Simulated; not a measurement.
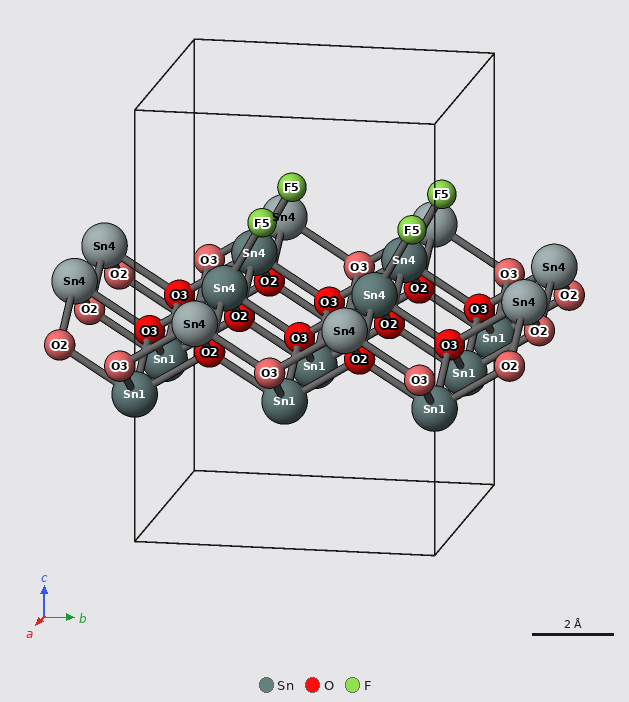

*The input geometry (ball-and-stick view of the 2 × 2 repeat of the cell, with the vacuum cut short, seen slightly off an axis; neighbours outside the cell are drawn fainter; atoms are numbered from 1 in the order of the input). An atom can appear more than once, as a periodic image.*

## Run report: Sn₂O₂F, geometry relaxation (part 1 of 2)

Sn₂O₂F (slab, 5 atoms in the cell), computed with DFT PBE+D3(BJ), scalar-relativistic, plane waves, PAW, PAW set soft_1, spin-polarised.

The structure derives from an entry of the Crystallography Open Database. The input holds or restrains some coordinates. Forces given for the steps count only the free coordinates. Figures and captions count atoms from 1; the log counts them from 0 in places.

Log
```
Warning: the atoms were moved onto the symmetric positions of the space group found under crystal.symmetry.tolerance 1.0e-5 (fractional; no operation is sought that the atoms, as they stand in a round, miss by more than twice it, and no atom is moved by as much as it), and the run uses the moved positions. Before a round's move an operation carried an atom to 3.74e-6 Å from where it should land, the largest such distance. Atom 1 (counting from 0) moved farthest, by 1.87e-6 Å; the longest move in fractions of the cell, of whichever atom, is 0.04 of the tolerance, in 1 round. To run the atoms as typed, lower crystal.symmetry.tolerance until the operations that they miss are no longer found, or set crystal.symmetry.detect: false (a key that needs symmetry detection or time reversal refuses this as the deck is read). The positions used, in the order of the run's atom list: position: [0.99994561368, 0.9999452874, 0.2239260809]; position: [0.99994561368, 0.4999461031, 0.2900692992]; position: [0.49994561368, 0.9999461031, 0.2900692992]; position: [0.49994561368, 0.4999452874, 0.3562125174]; position: [0.49994561368, 0.7499452874, 0.4530827456]; The lattice was moved too: crystal.lattice misses the space group found at crystal.symmetry.tolerance 1.0e-5 in a digit that the deck types, which is why this is a warning: making the lattice exact moves one of its numbers by a whole unit of that number's last typed decimal, or more. The operation that it misses by the most changes a squared length by the fraction 9.99e-6. The run uses the lattice that is a stretch of the typed one, with no rotation, onto the one that keeps every operation to a double's rounding (on a very oblique basis the stretch itself rounds by more); the deck's lattice vector that moved farthest moved by 9.54e-6 Å. To run the lattice as typed, set crystal.symmetry.tolerance under 9.99e-6, the least fraction by which an operation that the lattice misses changes a squared length (the same key also sets how far an atom may lie from its image, so lowering it can lose operations that the atoms keep only within it), or set crystal.symmetry.detect: false, as for the atoms. crystal.lattice made exact, in Å and degrees: [[3.8201527093500753, 0.00030498424999997646, 0.0], [-0.00030498425000186747, 3.8201527093737617, 0.0], [0.0, 0.0, 17.8630375887]]. Pasted over the deck's crystal.lattice, beside positions in fractional coordinates, it runs the same cell (given as lengths and angles, that cell in the form's own orientation, a rigid turn of the misfit's size from the one run here, for which a checkpoint.post_process_only pass over this run's state can be refused: where this run relaxes nothing, give such a pass this deck's own crystal.lattice, as typed; behind a relaxation, as crystal.lattice, the state's own cell, identity.cell in its checkpoint.json), and a matrix so pasted ends this notice, except on a very skew basis of the lattice, where the rounding of the pasted numbers themselves can read as a misfit: the cell is then moved again, and that move is told again. The lattice as run is in this notice's lattice.as_run_ang field (Run.prep()["deck_notices"] in Python, the deck_notice line of an events file, deck_notices of dft run --dry-run=json, or deck_notices in record.json in the deck's checkpoint.write directory).
Engine: dft, aarch64-unknown-linux-gnu
Pseudopotentials: kind: paw
Pseudopotential: Sn, paw, valence charge 14, recommended cutoff 420 eV (normal), [file]
Pseudopotential: O, paw, valence charge 6, recommended cutoff 420 eV (normal), [file]
Pseudopotential: F, paw, valence charge 7, recommended cutoff 420 eV (normal), [file]
Functional definition: PBE
  parameter kappa = 0.804
  parameter beta = 0.06672455060314922
  exchange = pbe_x(kappa = kappa, mu = beta*pi^2/3)
  correlation = pbe_c(beta = beta)
Crystal: 5 atoms, lattice volume = 260.685 Å³
Basis set: ecut = 420 eV, 5099 PW (Γ), exchange–correlation on 54×54×240 points (8 copies of the dense FFT grid, shifted against one another)
Bands: 29, of which v1, the nominal top of the filled ones, is band 24 counted from 1 (23 counted from 0)
Symmetry: 2 space group operations
k-points: 16 of 49 (time reversal used)
Non-local potential: Sn, projectors of the file, l = 0: 2, l = 1: 2, l = 2: 2, l = 3: 1
Non-local potential: O, projectors of the file, l = 0: 2, l = 1: 2, l = 2: 1
Non-local potential: F, projectors of the file, l = 0: 2, l = 1: 2, l = 2: 1
PAW form: soft (Blöchl's): semilocal exchange-correlation on the pseudo side does not see the compensation charge
PAW one-centre angular grid: Sn, 590 points (default); XC on 64 Gauss nodes
PAW one-centre angular grid: O, 110 points (default); XC on 64 Gauss nodes
PAW one-centre angular grid: F, 110 points (default); XC on 64 Gauss nodes
Initial density: superposition of atomic densities (neutral atoms: chi_scale 0, normalization atom)
Starting moments: Σ|m| = 1 μB on 1 of 5 sites
Initial wavefunctions: pseudopotential atomic-orbital guess
Functional: x = pbe(κ = 0.804, μ = 0.2195149727645171), c = pbe(β = 0.06672455060314922)
SCF iter   1: F=—  HF=-13995.691839 eV  |F-HF|=—  |Δ(HF+E_count)|=         —  Δρ=5.01e-2 (↑3.62e-2 ↓5.01e-2)  dr2=1.76e1  dr2_m=1.01e0  M=0.231 μB ∫|m|=0.311 μB  β_m=0.30  ethr=3.10e-3  p=0.000 e·Å  D=3.63e-6 V/Å  ΔV_dip=-0.00 eV  dr2_dipole=2.78e-1  V_vac-E_F(+/−)=6.45/6.45 eV  ⟨swp⟩=6.9  Hψ=4354  notcnv=0
efield: sawtooth ramp at fractional position 0.8185 (placed from the atoms, in the widest stretch of the axis that holds none; the zero of the levels goes with the place), width 0.0400; the density the first Hamiltonian is built on has a dipole p = 0.000 e·Å; the dipole correction subtracts the counter field D = 3.63e-6 V/Å, which shifts the + side's vacuum level by -0.00 eV against the − side's; the planar-averaged density in the ramp window peaks in size at 2.0e-6 e/Å³
preconditioner: auto → LDOS  [metal: Δε(μ)=0.024 eV  Ē_g=17.897 eV  σ=0.050 eV  W_gap=0.27  n_scr=38 (ndim 8)  ℏωp=15.6 eV  f_vac=0.619  D(μ)=3.71/eV (n_scr^D=8)]
spin=Collinear: LDOS preconditioning applied to the charge; magnetization (m = ρ↑ − ρ↓) channel mixes plain (no charge-response kernel on spin).
SCF iter   2: F=—  HF=-13994.003032 eV  |F-HF|=—  |Δ(HF+E_count)|=    1.69e0  Δρ=3.78e-2 (↑2.72e-2 ↓3.78e-2)  dr2=1.11e1  dr2_m=5.20e-1  M=0.181 μB ∫|m|=0.246 μB  β_m=0.30  ethr=3.10e-3  p=-0.067 e·Å  D=-4.66e-2 V/Å  ΔV_dip=0.83 eV  dr2_dipole=1.38e-1  V_vac-E_F(+/−)=6.44/5.60 eV  ⟨swp⟩=2.1  Hψ=1645  notcnv=0  defer=33  κ⁻¹=1.0e0(r=1)
SCF iter   3: F=—  HF=-13991.751468 eV  |F-HF|=—  |Δ(HF+E_count)|=    2.25e0  Δρ=2.15e-2 (↑1.79e-2 ↓2.15e-2)  dr2=2.68e0  dr2_m=2.57e-1  M=0.164 μB ∫|m|=0.215 μB  β_m=0.30  ethr=3.10e-3  p=-0.265 e·Å  D=-1.84e-1 V/Å  ΔV_dip=3.28 eV  dr2_dipole=4.06e-2  V_vac-E_F(+/−)=6.45/3.16 eV  ⟨swp⟩=4.4  Hψ=2664  notcnv=0  defer=36  κ⁻¹=8.4e-3(r=2)
SCF iter   4: F=—  HF=-13991.537292 eV  |F-HF|=—  |Δ(HF+E_count)|=   2.14e-1  Δρ=1.57e-2 (↑1.17e-2 ↓1.57e-2)  dr2=1.65e0  dr2_m=1.36e-1  M=0.172 μB ∫|m|=0.215 μB  β_m=0.30  ethr=3.10e-3  p=-0.293 e·Å  D=-2.03e-1 V/Å  ΔV_dip=3.63 eV  dr2_dipole=7.29e-2  V_vac-E_F(+/−)=6.56/2.93 eV  ⟨swp⟩=3.3  Hψ=1809  notcnv=0  defer=35  κ⁻¹=1.0e-3(r=3)
SCF iter   5: F=—  HF=-13991.502124 eV  |F-HF|=—  |Δ(HF+E_count)|=   3.52e-2  Δρ=9.12e-3 (↑9.12e-3 ↓8.27e-3)  dr2=1.42e0  dr2_m=5.96e-2  M=0.293 μB ∫|m|=0.320 μB  β_m=0.30  ethr=3.10e-3  p=-0.361 e·Å  D=-2.51e-1 V/Å  ΔV_dip=4.48 eV  dr2_dipole=2.88e-1  V_vac-E_F(+/−)=6.84/2.36 eV  ⟨swp⟩=3.1  Hψ=1519  notcnv=0  defer=35  κ⁻¹=4.1e-4(r=4)
SCF iter   6: F=—  HF=-13991.348034 eV  |F-HF|=—  |Δ(HF+E_count)|=   1.54e-1  Δρ=6.08e-3 (↑5.97e-3 ↓6.08e-3)  dr2=3.80e-1  dr2_m=3.57e-2  M=0.263 μB ∫|m|=0.285 μB  β_m=0.30  ethr=3.02e-3  p=-0.292 e·Å  D=-2.03e-1 V/Å  ΔV_dip=3.62 eV  dr2_dipole=6.36e-2  V_vac-E_F(+/−)=6.87/3.25 eV  ⟨swp⟩=3.0  Hψ=1347  notcnv=0  defer=33  κ⁻¹=1.4e-4(r=5)
SCF iter   7: F=—  HF=-13991.293257 eV  |F-HF|=—  |Δ(HF+E_count)|=   5.48e-2  Δρ=3.47e-3 (↑3.47e-3 ↓3.36e-3)  dr2=6.50e-2  dr2_m=2.03e-2  M=0.274 μB ∫|m|=0.293 μB  β_m=1.20  ethr=8.09e-4  p=-0.258 e·Å  D=-1.79e-1 V/Å  ΔV_dip=3.19 eV  dr2_dipole=1.21e-2  V_vac-E_F(+/−)=6.85/3.66 eV  ⟨swp⟩=3.9  Hψ=1667  notcnv=0  defer=33
Mixer restart at iter 7: flushing history
spin-set hold released at iteration 7 (site moments contracting): the magnetisation degrees of freedom join the quasi-Newton model from the next iteration; the mixer history was flushed
SCF iter   8: F=—  HF=-13991.298470 eV  |F-HF|=—  |Δ(HF+E_count)|=   5.21e-3  Δρ=1.78e-3 (↑1.19e-3 ↓1.78e-3)  dr2=4.58e-2  dr2_m=1.23e-3  M=0.347 μB ∫|m|=0.361 μB  β_m=0.31  ethr=1.38e-4  p=-0.258 e·Å  D=-1.79e-1 V/Å  ΔV_dip=3.19 eV  dr2_dipole=9.19e-3  V_vac-E_F(+/−)=6.85/3.66 eV  ⟨swp⟩=2.2  Hψ=1226  notcnv=0  defer=34
density mixer auto → msr1: a metal under ldos (density of states about μ 0.51 of a free-electron gas's, 38 screened modes)
SCF iter   9: F=—  HF=-13991.301145 eV  |F-HF|=—  |Δ(HF+E_count)|=   2.67e-3  Δρ=1.65e-3 (↑1.04e-3 ↓1.65e-3)  dr2=3.23e-2  dr2_m=2.26e-3  M=0.385 μB ∫|m|=0.399 μB  β_m=0.65  ethr=9.74e-5  p=-0.257 e·Å  D=-1.78e-1 V/Å  ΔV_dip=3.19 eV  dr2_dipole=6.91e-3  V_vac-E_F(+/−)=6.85/3.66 eV  ⟨swp⟩=1.7  Hψ=983  notcnv=0  defer=34
SCF iter  10: F=—  HF=-13991.306984 eV  |F-HF|=—  |Δ(HF+E_count)|=   5.84e-3  Δρ=1.31e-3 (↑1.31e-3 ↓9.25e-4)  dr2=4.29e-3  dr2_m=2.59e-3  M=0.567 μB ∫|m|=0.584 μB  β_m=0.83  ethr=6.88e-5  p=-0.253 e·Å  D=-1.76e-1 V/Å  ΔV_dip=3.14 eV  dr2_dipole=7.72e-4  V_vac-E_F(+/−)=6.85/3.71 eV  ⟨swp⟩=3.2  Hψ=1438  notcnv=0  defer=34
SCF iter  11: F=—  HF=-13991.310975 eV  |F-HF|=—  |Δ(HF+E_count)|=   3.99e-3  Δρ=4.88e-4 (↑4.88e-4 ↓4.63e-4)  dr2=1.07e-3  dr2_m=3.71e-4  M=0.632 μB ∫|m|=0.656 μB  β_m=0.91  ethr=9.13e-6  p=-0.248 e·Å  D=-1.72e-1 V/Å  ΔV_dip=3.08 eV  dr2_dipole=6.08e-5  V_vac-E_F(+/−)=6.87/3.79 eV  ⟨swp⟩=2.6  Hψ=1933  notcnv=0  defer=34
SCF iter  12: F=—  HF=-13991.311263 eV  |F-HF|=—  |Δ(HF+E_count)|=   2.88e-4  Δρ=4.38e-4 (↑3.39e-4 ↓4.38e-4)  dr2=3.77e-4  dr2_m=3.14e-4  M=0.636 μB ∫|m|=0.667 μB  β_m=0.77  ethr=2.27e-6  p=-0.248 e·Å  D=-1.72e-1 V/Å  ΔV_dip=3.08 eV  dr2_dipole=6.48e-5  V_vac-E_F(+/−)=6.88/3.80 eV  ⟨swp⟩=2.2  Hψ=1762  notcnv=0  defer=34
SCF iter  13: F=—  HF=-13991.311396 eV  |F-HF|=—  |Δ(HF+E_count)|=   1.33e-4  Δρ=2.21e-4 (↑1.61e-4 ↓2.21e-4)  dr2=1.58e-4  dr2_m=6.93e-5  M=0.634 μB ∫|m|=0.663 μB  β_m=0.88  ethr=8.03e-7  p=-0.247 e·Å  D=-1.71e-1 V/Å  ΔV_dip=3.06 eV  dr2_dipole=1.72e-5  V_vac-E_F(+/−)=6.88/3.82 eV  ⟨swp⟩=2.0  Hψ=1444  notcnv=0  defer=34
SCF iter  14: F=—  HF=-13991.311452 eV  |F-HF|=—  |Δ(HF+E_count)|=   5.61e-5  Δρ=7.74e-5 (↑7.30e-5 ↓7.74e-5)  dr2=5.91e-5  dr2_m=6.43e-6  M=0.633 μB ∫|m|=0.661 μB  β_m=0.75  ethr=3.37e-7  p=-0.247 e·Å  D=-1.71e-1 V/Å  ΔV_dip=3.06 eV  dr2_dipole=1.56e-5  V_vac-E_F(+/−)=6.87/3.81 eV  ⟨swp⟩=2.1  Hψ=1442  notcnv=0  defer=34
SCF iter  15: F=—  HF=-13991.311454 eV  |F-HF|=—  |Δ(HF+E_count)|=   1.81e-6  Δρ=3.06e-5 (↑2.41e-5 ↓3.06e-5)  dr2=2.79e-6  dr2_m=1.29e-6  M=0.634 μB ∫|m|=0.662 μB  β_m=0.77  ethr=3.32e-8  p=-0.246 e·Å  D=-1.71e-1 V/Å  ΔV_dip=3.05 eV  dr2_dipole=8.48e-8  V_vac-E_F(+/−)=6.87/3.82 eV  ⟨swp⟩=13.9  Hψ=5789  notcnv=0
SCF iter  16: F=—  HF=-13991.311457 eV  |F-HF|=—  |Δ(HF+E_count)|=   2.64e-6  Δρ=1.01e-5 (↑1.01e-5 ↓9.46e-6)  dr2=2.53e-7  dr2_m=1.76e-7  M=0.634 μB ∫|m|=0.662 μB  β_m=0.79  ethr=5.95e-9  p=-0.246 e·Å  D=-1.71e-1 V/Å  ΔV_dip=3.05 eV  dr2_dipole=3.77e-8  V_vac-E_F(+/−)=6.87/3.82 eV  ⟨swp⟩=6.9  Hψ=3551  notcnv=0
SCF iter  17: F=-13991.311458 eV  HF=-13991.311458 eV  |F-HF|=4.50e-7  |Δ(HF+E_count)|=   7.29e-7  Δρ=3.20e-6 (↑2.57e-6 ↓3.20e-6)  dr2=5.97e-8  dr2_m=6.58e-9  M=0.634 μB ∫|m|=0.662 μB  ethr=5.39e-10  p=-0.246 e·Å  D=-1.71e-1 V/Å  ΔV_dip=3.05 eV  dr2_dipole=5.50e-9  V_vac-E_F(+/−)=6.87/3.82 eV  ⟨swp⟩=5.0  Hψ=2968  notcnv=0
SCF 1 converged in 17 iterations: F = -13991.311458 eV  dr2 = 5.97e-8
  greatest PAW one-centre occupation: 0.994 electrons in one spin orbital (limit 2), on the Sn atom at site 3 (counted from 0), in its partial waves of l = 2
relax step   1: F+E_penalty+E_count = -13991.31145795 eV  Δ(F+E_penalty+E_count) = +0.000e0 eV  max|allowed force component| = 8.740e-2 eV/Å  Δτ_max = 0.0000 Å  (17 SCF iters, dr2 threshold 1.56e-5 eV, accepted)
Initial density: handed on by an earlier stage of this run
Starting moments: Σ|m| = 1 μB on 1 of 5 sites; this step starts from the density that it was given
Initial wavefunctions: those handed on with the density
iter 1 solved again at ethr=2.13e-7 eV; its pass at ethr=3.10e-3 eV (dr2=1.00e-4 eV) is discarded
```

Cost: a run of the PBE+D3(BJ) relaxation behind this (5 atoms in its input) took 64 s (wall time) on one thread of Arm Neoverse V2, with a peak memory of 0.53 GiB. The host was shared, and the program was a development build.
